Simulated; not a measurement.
# Preparing GaP (F-43m) as a host crystal

Aim: the runs on the perfect crystal GaP (F-43m) that a defect calculation needs first.

Main program and level: unnamed code; plane-wave PAW DFT, r2SCAN; relaxation of the host's cell and atoms; PAW set soft_1, in the first sound run; inputs show where later runs differ.

### 1. Starting point

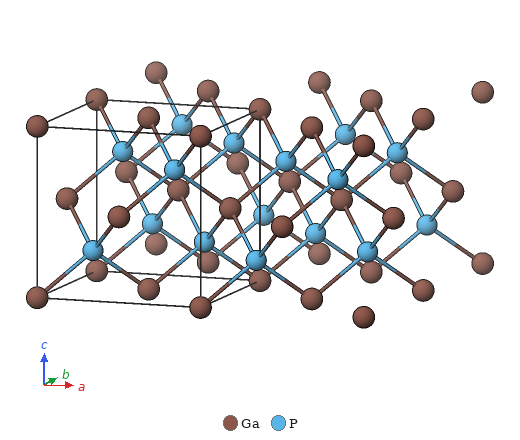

The cell as given, from a free direction (gallium brown, phosphorus blue). 2×2×1 cells are drawn. This picture shows the conventional cell, with its axes. Bonds to atoms that aren't drawn are left out. Some periodic images of atoms are drawn too.

### 2. Host cell relaxation

Lattice and positions are set free, within the symmetry that the program keeps.

cell/input.yaml reads:

```yaml
crystal:
  lattice:
    - [0.0, 2.7258125, 2.7258125]
    - [2.7258125, 0.0, 2.7258125]
    - [2.7258125, 2.7258125, 0.0]
  atoms:
    - { symbol: Ga, position: [0.0, 0.0, 0.0] }
    - { symbol: P, position: [0.75, 0.75, 0.75] }
basis:
  ecutwfc: 500
  xc_grid: 2
hamiltonian:
  xc: r2scan
  pseudopotentials: { kind: paw, paw: { folder: soft_1 } }
kpoints:
  mp_grid: { grid: [9, 9, 9] }
scf:
  occupations: { method: fixed }
  max_iter: 100
relax:
  f_tol: 0.005
  max_steps: 60
  cell: {}
output:
  forces: true
  stress: true
checkpoint:
  write: "../cell.run"
  compress: false
  write_wavefunctions: false
  write_every: 100000
```

On the command line:

```console
dft run input.yaml --threads 32 --pin off --max-ram 84787MiB --backend cuda --events-out ev --progress --plain --runs-dir out --max-vram 78GiB
```

Numbers of over 12 decimals in the logs are rounded to 6 here.

What it wrote:

```text
[... repeated set-up lines and file paths are left out, and long positions are rounded to six places ...]
Engine: dft, aarch64-unknown-linux-gnu
Pseudopotentials: kind: paw
Pseudopotential: Ga, paw, valence charge 13, recommended cutoff 500 eV (meta_gga), soft_1/Ga.paw
Pseudopotential: P, paw, valence charge 5, recommended cutoff 500 eV (meta_gga), soft_1/P.paw
Functional definition: r2SCAN
  parameter k0 = 0.174
  parameter k1 = 0.065
  parameter a1 = 4.9479
  exchange = r2scan_x(k0 = k0, k1 = k1, a1 = a1)
  correlation = r2scan_c
device memory: the entry about to start is reckoned to put 1.1 GiB on a device that reports 144.4 GiB free (of which the cap on the GPU budget leaves the run 78.0 GiB)
GPU FFT provider: cuFFT
GPU libraries: cuBLAS 13.8.1, cuFFT 12.4.0, cuSOLVER 12.3.2
GPU matrix products: emulated (plane waves: as basis.precision tells), large ones in fixed point in workspaces of 1.00 GiB
Crystal: 2 atoms, lattice volume = 40.506 Å³
Basis set: ecut = 500 eV, 965 PW (Γ), exchange–correlation on 60×60×60 points (8 copies of the dense FFT grid, shifted against one another)
Bands: 13, of which v1, the nominal top of the filled ones, is band 9 counted from 1 (8 counted from 0)
Symmetry: 24 space group operations
Space group: F-43m (ITA 216), of the structure as read, at distance tolerance 3.4e-5 Å
k-points: 35 of 729 (time reversal used)
Non-local potential: Ga, projectors of the file, l = 0: 2, l = 1: 2, l = 2: 3, l = 3: 1
Non-local potential: P, projectors of the file, l = 0: 2, l = 1: 2, l = 2: 1
PAW form: soft (Blöchl's): semilocal exchange-correlation on the pseudo side does not see the compensation charge
PAW frozen core: Ga, regenerated for the run's functional (the file was generated under x = pbe(κ = 0.804, μ = 0.219515), c = pbe(β = 0.066725))
PAW frozen core: P, regenerated for the run's functional (the file was generated under x = pbe(κ = 0.804, μ = 0.219515), c = pbe(β = 0.066725))
PAW one-centre angular grid: Ga, 590 points (default); XC on 160 Gauss nodes
PAW one-centre angular grid: P, 302 points (default); XC on 160 Gauss nodes
Initial density: superposition of atomic densities (chi_scale 0.1, normalization cell, long waves kept (reshape's long-wave potential 0.00 eV rms))
Initial wavefunctions: pseudopotential atomic-orbital guess
GPU buffer pool allocated for 27000 grid points (all kernels)
GPU transforms: local potential and band sums: pruned to the plane-wave sphere, on 30×30×30
Functional: x = r2scan, c = r2scan; τ floored in thin density (d = 2e-4 eV/Å³)
SCF iter   1: F=—  HF=-4550.487017 eV  |Δ(HF+E_count)|=         —  Δρ=5.00e-2  dr2=6.68e-1  dr2_τ=1.70e-2  Hψ=2442
preconditioner: auto → none  [insulator: Δε(μ)=2.106 eV  Ē_g=16.230 eV  n_scr=14 (ndim 8)  ℏωp=24.8 eV  f_vac=0.000  ε∞_Penn≈3.3]
SCF iter   2: F=—  HF=-4550.468017 eV  |Δ(HF+E_count)|=   1.90e-2  Δρ=2.32e-2  dr2=1.07e-1  dr2_τ=8.48e-4  Hψ=844
SCF iter   3: F=—  HF=-4550.491845 eV  |Δ(HF+E_count)|=   2.38e-2  Δρ=5.32e-3  dr2=8.04e-3  dr2_τ=4.21e-4  Hψ=537
SCF iter   4: F=—  HF=-4550.491161 eV  |Δ(HF+E_count)|=   6.84e-4  Δρ=8.18e-4  dr2=1.40e-4  dr2_τ=1.82e-6  Hψ=659
SCF iter   5: F=—  HF=-4550.491098 eV  |Δ(HF+E_count)|=   6.26e-5  Δρ=1.88e-4  dr2=1.48e-5  dr2_τ=2.49e-7  Hψ=846
SCF iter   6: F=—  HF=-4550.491118 eV  |Δ(HF+E_count)|=   2.00e-5  Δρ=7.10e-5  dr2=2.52e-6  dr2_τ=1.21e-8  Hψ=763
SCF iter   7: F=-4550.491117 eV  HF=-4550.491117 eV  |Δ(HF+E_count)|=   8.38e-7  Δρ=1.23e-5  dr2=9.19e-8  dr2_τ=3.05e-10  Hψ=2129
SCF 1 converged in 7 iterations: F = -4550.491117 eV  dr2 = 9.19e-8
  greatest PAW one-centre occupation: 0.993 electrons in one spin orbital (limit 2), on the Ga atom at site 0 (counted from 0), in its partial waves of l = 2
relax step   1: F+E_penalty+E_count = -4550.49111727 eV  Δ(F+E_penalty+E_count) = +0.000e0 eV  max|allowed force component| = 1.295e-16 eV/Å  Δτ_max = 0.0000 Å  P = +0.006 GPa  Ω = 40.506 Å³  (7 SCF iters, dr2 threshold 1.00e-7 eV, accepted)
Initial density: handed on by an earlier stage of this run
Initial wavefunctions: pseudopotential atomic-orbital guess (no wavefunctions were taken with the density)
iter 1 solved again at ethr=1.41e-6 eV; its pass at ethr=3.10e-3 eV (dr2=2.55e-4 eV) is discarded
SCF iter   1: F=—  HF=-4550.491092 eV  |Δ(HF+E_count)|=         —  Δρ=1.19e-5  dr2=7.43e-8  dr2_τ=3.16e-10  Hψ=3638
eigensolver tolerance schedule: the retry pair's looser diagonalisation over-reported the residual by 3426.52 of it (diagonalisation noise at an unbounded share of the residual, at the tolerance the schedule requests for it); [...]
SCF iter   2: F=—  HF=-4550.491117 eV  |Δ(HF+E_count)|=   2.52e-5  Δρ=8.08e-6  dr2=9.52e-9  dr2_τ=3.52e-10  Hψ=1081
SCF iter   3: F=—  HF=-4550.491117 eV  |Δ(HF+E_count)|=  5.09e-11  Δρ=3.35e-6  dr2=1.77e-9  dr2_τ=4.58e-11  Hψ=649
SCF iter   4: F=—  HF=-4550.491117 eV  |Δ(HF+E_count)|=   2.26e-9  Δρ=1.16e-6  dr2=2.18e-10  dr2_τ=2.80e-12  Hψ=774
SCF iter   5: F=-4550.491117 eV  HF=-4550.491117 eV  |Δ(HF+E_count)|=  8.73e-11  Δρ=1.70e-7  dr2=4.49e-12  dr2_τ=9.94e-14  Hψ=3588
SCF 2 converged in 5 iterations: F = -4550.491117 eV  dr2 = 4.49e-12
relax step   2: F+E_penalty+E_count = -4550.49111736 eV  Δ(F+E_penalty+E_count) = -8.316e-8 eV  max|allowed force component| = 1.295e-16 eV/Å  Δτ_max = 0.0000 Å  P = +0.006 GPa  Ω = 40.506 Å³  stress off target by 6.22e-3 GPa  SCF on the basis re-selected at this cell (its energy is not comparable with the rows above)  (5 SCF iters)
basis re-selected at this cell: Δ(F+E_penalty+E_count) = -8.316e-8 eV, ΔP = +0.000 GPa vs the last step (what re-selecting the basis moved, of the pressure what is left beyond the Pulay correction that the steps carried, after the strain that the cell walked [...]
SCF converged after 5 iterations
Free energy (F): -4550.491117 eV
Harris-Foulkes:  -4550.491117 eV  (|F-HF|=1.82e-12)
Internal energy: -4550.491117 eV  (E = F + TS)
E sigma→0 (E₀):  -4550.491117 eV
Fermi energy:    6.875439 eV
--- Per-component energies (eV) ---
  E_band       = -67.879847
  E_kinetic    = 180.066707
  E_local      = -1678.140361  (includes V_loc(G=0)·N_el)
  E_nonlocal   = -59.009173
  E_hartree    = 1018.548268
  E_xc         = -125.718703
  E_vxc        = -123.117283  (∫ρ·V_xc dr)
  E_paw        = -2573.119914  (= ΣΔE_a)
  E_vpaw       = -430.670609  (= ΣTr[D̂ρ^β])
  E_aug_tail   = 0.000030  (compensation charges beyond the density's cutoff)
  E_vtau       = 5.894370  (kinetic-family band-sum trace: ∫τ·v_τ [+ j·A + Jᵃ·Aᵃ] dr)
  E_ewald      = -1312.374066
  E_core_change = -0.743908  (= ΣΔE_core)
  E_smearing   = -0.000000  (= −TS)
  E_closure    = -0.000000  (closes the sum)
  Σ components = -4550.491117   (vs F -4550.491117, Δ=0.00e0)
--- Forces (eV/Å), atoms counted from 1 ---
  atom   1  Ga     0.00000000    -0.00000000    -0.00000000
  atom   2  P      0.00000000     0.00000000     0.00000000
  max |Σ_I F_I| component: 3.33e-16 eV/Å
--- Stress (GPa, compression-positive) ---
        0.006220       0.000000      -0.000000
        0.000000       0.006220       0.000000
       -0.000000       0.000000       0.006220
  P = ⅓ Tr σ = 0.0062 GPa (0.062 kbar)
--- Band table (eV; the first three rows and the last of 35) ---
  k-point 0: bands = ["-8.0976", "-8.0976", "-8.0976", "-7.9858", [... 5 left out ...] "9.2367", "11.0498", "11.0498", "11.0498"]
  k-point 1: bands = ["-8.1109", "-8.0936", "-8.0936", "-7.9859", [... 5 left out ...] "9.7575", "11.3487", "11.3487", "11.5605"]
  [... further k-points left out ...]
--- Relaxed structure (1 steps of the walk, 1 accepted, 1 SCFs on fresh bases) ---
  F+E_penalty+E_count = -4550.49111736 eV   max|allowed force component| = 1.295e-16 eV/Å   (the final SCF, on the basis selected at the relaxed cell)
  cell:  # Å, volume = 40.5059 Å³
    - [0.0, 2.7258125, 2.7258125]
    - [2.7258125, 0.0, 2.7258125]
    - [2.7258125, 2.7258125, 0.0]
  atoms:
    - { symbol: Ga, position: [0.0, 0.0, 0.0] }
    - { symbol: P, position: [0.75, 0.75, 0.75] }
```

It took 1.7 s on 1 × NVIDIA GB200 with 32 threads of Arm Neoverse V2, shared host; peak memory 1 GiB; 4.7 s of CPU time.

Little changed from the start: no atom moved by 0.005 Å and no cell edge by 0.1 %.

This step gave:

| Item | Value |
| --- | --- |
| pressure | 0.006220 GPa |

### 3. Dielectric tensors of the host

The response to a uniform electric field gives the electronic dielectric tensor.

This step: plane-wave PAW DFPT, PBEsol; dielectric tensors, Born charges and zone-centre modes of the host; PAW set soft_1.

eps/input.yaml reads:

```yaml
crystal:
  lattice:
    - [0.0, 2.7258125, 2.7258125]
    - [2.7258125, 0.0, 2.7258125]
    - [2.7258125, 2.7258125, 0.0]
  atoms:
    - { symbol: Ga, position: [0.0, 0.0, 0.0] }
    - { symbol: P, position: [0.75, 0.75, 0.75] }
basis:
  ecutwfc: 420
hamiltonian:
  xc: pbesol
  pseudopotentials: { kind: paw, paw: { folder: soft_1 }, xc_functional: pbe }
kpoints:
  mp_grid: { grid: [8, 8, 8] }
scf:
  occupations: { method: fixed }
  max_iter: 100
phonons:
  method: dfpt
  dielectric: true
  rigid_motions: translations
```

What it wrote:

```text
[...]
GPU FFT provider: cuFFT
GPU libraries: cuBLAS 13.8.1, cuFFT 12.4.0, cuSOLVER 12.3.2
[...]
Crystal: 2 atoms, lattice volume = 40.506 Å³
Basis set: ecut = 420 eV, 749 PW (Γ), exchange–correlation on 54×54×54 points (8 copies of the dense FFT grid, shifted against one another)
Bands: 13, of which v1, the nominal top of the filled ones, is band 9 counted from 1 (8 counted from 0)
Symmetry: 24 space group operations
k-points: 95 of 512 (irreducible under 4 space group operations, time reversal used)
[...]
GPU buffer pool allocated for 19683 grid points (all kernels)
[...]
SCF iter   1: F=—  HF=-4484.212438 eV  |Δ(HF+E_count)|=         —  Δρ=4.46e-2  dr2=6.19e-1  Hψ=6684
[...]
SCF iter   8: F=-4484.058270 eV  HF=-4484.058270 eV  |Δ(HF+E_count)|=   2.79e-9  Δρ=2.56e-7  dr2=1.70e-11  Hψ=11144
SCF 1 converged in 8 iterations: F = -4484.058270 eV  dr2 = 1.70e-11
[...]
the response reads at least the filled bands of the reference SCF and the lowest empty band at each k-point, and that SCF's band table does not vouch for those bands. The notice of the band table in this run's record says why
DFPT response loops at Γ: preconditioner auto → none (the input reference at scf.mixing.eps_inf says where Resta's filter doesn't serve); β = 0.50; Broyden in place of MSR1
── the response to a field inside a basis, on 10×10×10 k-points: an SCF that follows is theirs, and a resumed run solves both again ──
Bands: 10, of which v1, the nominal top of the filled ones, is band 9 counted from 1 (8 counted from 0)
k-points: 110
[...]
Eigensolver: Dense (110 Hₖ)
SCF iter   1: F=—  HF=-4484.060196 eV  |Δ(HF+E_count)|=         —  Δρ=1.60e-4  dr2=9.31e-6
[...]
SCF iter   4: F=-4484.060193 eV  HF=-4484.060193 eV  |Δ(HF+E_count)|=   6.38e-8  Δρ=7.84e-6  dr2=2.19e-8
SCF 1 converged in 4 iterations: F = -4484.060193 eV  dr2 = 2.19e-8
[...]
WARN: field response: ε∞ stands inside a basis, on 10×10×10 points; [...]
SCF converged after 8 iterations
Free energy (F): -4484.058270 eV
[...]
Internal energy: -4484.058270 eV  (E = F + TS)
E sigma→0 (E₀):  -4484.058270 eV
Fermi energy:    6.973867 eV
[...]
--- Band table (eV; the first three rows and the last of 95) ---
[...]
[... further k-points left out ...]
--- Phonons (Γ-DFPT): 2 representative perturbations + reference, on 95 of 512 k-points (Σ response iterations 12) ---
  k mesh reduced under 4 symmetry operations, with k and −k counted as one. Each operation leaves every solved perturbation unchanged. A smaller set is not considered because the run solves the response to a homogeneous field
  ASR residual: 2.452e-4 → 0.000e0 eV/Å²; symmetrization residual: 9.352e-7 eV/Å²
  ASR residual per site (eV/Å²): 2.45e-4 9.22e-5
  Γ frequencies (cm⁻¹): 0.00 0.00 0.00 354.06 354.06 354.06
  ε∞ (high-frequency dielectric tensor):
       10.681431     0.000000    -0.000000
        0.000000    10.681431     0.000000
       -0.000000     0.000000    10.681431
  ε⁰ (static dielectric tensor: ions relaxed, cell fixed):
       12.715333     0.000000     0.000000
        0.000000    12.715333     0.000000
        0.000000     0.000000    12.715333
  ε⁰ − ε∞ (ionic part):
        2.033902    -0.000000     0.000000
       -0.000000     2.033902    -0.000000
        0.000000    -0.000000     2.033902
  softest optical mode at Γ: 354.06 cm⁻¹; the repairs (sum rule, projections) moved no ω² at Γ by more than (1.00 cm⁻¹)²
  Born effective charges Z* (e; rows j = field, columns β = displacement):
    site 0:
         2.12159   -0.00000    0.00000
         0.00000    2.12159    0.00000
         0.00000    0.00000    2.12159
    site 1:
        -2.12159    0.00000   -0.00000
        -0.00000   -2.12159   -0.00000
        -0.00000   -0.00000   -2.12159
  Z* charge neutrality: 1.565e-4 e pre-enforcement
  solved inside a basis spanned on kpoints, on 10×10×10 k-points transformed towards the longest dipole: ε∞ is read to err by 2.9e-2, Z* by 1.4e-2 e (field_mesh: kpoints solves on kpoints); Z* is corrected for what the basis lacks
  optical modes at Γ without the LO–TO term, one row a degenerate level:
      ω (cm⁻¹)  modes    IR ((D/Å)²/amu)
        354.06      3            14.5262
  optical modes at Γ + LO–TO along q̂ = [1.0000, 0.0000, 0.0000]:
      ω (cm⁻¹)  modes    IR ((D/Å)²/amu)
        354.06      2             9.6842
        386.30      1             4.8421
  optical modes at Γ + LO–TO along q̂ = [0.0000, 1.0000, 0.0000]:
      ω (cm⁻¹)  modes    IR ((D/Å)²/amu)
        354.06      2             9.6842
        386.30      1             4.8421
  optical modes at Γ + LO–TO along q̂ = [0.0000, 0.0000, 1.0000]:
      ω (cm⁻¹)  modes    IR ((D/Å)²/amu)
        354.06      2             9.6842
        386.30      1             4.8421
```

Run time: 7.8 s. Hardware: 1 × NVIDIA GB200 with 32 threads; peak memory 1.3 GiB.

Electronic dielectric tensor:

```
10.68  0.00  0.00
 0.00 10.68  0.00
 0.00  0.00 10.68
```

Static dielectric tensor:

```
12.72  0.00  0.00
 0.00 12.72  0.00
 0.00  0.00 12.72
```

The electronic dielectric tensor is isotropic, 10.68. The static dielectric tensor is isotropic, 12.72.

### 4. Host on a dense mesh

This step: plane-wave PAW DFT, r2SCAN; single point of the defect-free host, a test of the k-point sampling; PAW set soft_1.

dense/input.yaml reads:

```yaml
crystal:
  lattice:
    - [0.0, 2.7258125, 2.7258125]
    - [2.7258125, 0.0, 2.7258125]
    - [2.7258125, 2.7258125, 0.0]
  atoms:
    - { symbol: Ga, position: [0.0, 0.0, 0.0] }
    - { symbol: P, position: [0.75, 0.75, 0.75] }
basis:
  ecutwfc: 500
  xc_grid: 2
hamiltonian:
  xc: r2scan
  pseudopotentials: { kind: paw, paw: { folder: soft_1 } }
kpoints:
  mp_grid: { grid: [9, 9, 9] }
scf:
  occupations: { method: fermi_dirac, width: 0.01 }
  max_iter: 100
  lower_state_search: "off"
checkpoint:
  write: "../dense.run"
  compress: false
  write_wavefunctions: false
  write_every: 100000
```

What it wrote:

```text
[...]
GPU FFT provider: cuFFT
GPU libraries: cuBLAS 13.8.1, cuFFT 12.4.0, cuSOLVER 12.3.2
[...]
Crystal: 2 atoms, lattice volume = 40.506 Å³
Basis set: ecut = 500 eV, 965 PW (Γ), exchange–correlation on 60×60×60 points (8 copies of the dense FFT grid, shifted against one another)
Bands: 13, of which v1, the nominal top of the filled ones, is band 9 counted from 1 (8 counted from 0)
Symmetry: 24 space group operations
[...]
k-points: 35 of 729 (time reversal used)
[...]
GPU buffer pool allocated for 27000 grid points (all kernels)
[...]
SCF iter   1: F=-4550.404312 eV  HF=-4550.486929 eV  |Δ(HF+E_count)|=         —  Δρ=5.00e-2  dr2=6.68e-1  dr2_τ=1.70e-2  Hψ=3359
[...]
SCF iter   8: F=-4550.491117 eV  HF=-4550.491117 eV  |Δ(HF+E_count)|=   4.21e-8  Δρ=1.35e-6  dr2=1.19e-9  dr2_τ=5.69e-12  Hψ=1060
SCF 1 converged in 8 iterations: F = -4550.491117 eV  dr2 = 1.19e-9
[...]
SCF converged after 8 iterations
Free energy (F): -4550.491117 eV
[...]
Internal energy: -4550.491117 eV  (E = F + TS)
E sigma→0 (E₀):  -4550.491117 eV
Fermi energy:    7.798732 eV
[...]
```

Elapsed: 1.2 s, on 1 × NVIDIA GB200 with 32 threads; peak memory 1 GiB; 2.1 s of CPU time.

(Continued in part 2 of 2.)

[Logs are printed without paths, hosts, clocks, repeated set-up lines and the standing remarks that a program may print on its own settings, such as how far it seeks lower states.]

[Hosts, paths, dates, database ids (printed as entryN), source tags and the programs' standing remarks are cut or masked in the printed files.]

[Runs of the host that timed out are not shown.]

[For some hosts the program warned that the k-mesh of the response run may be too coarse for force constants and the static dielectric constant; such warnings are not always shown.]
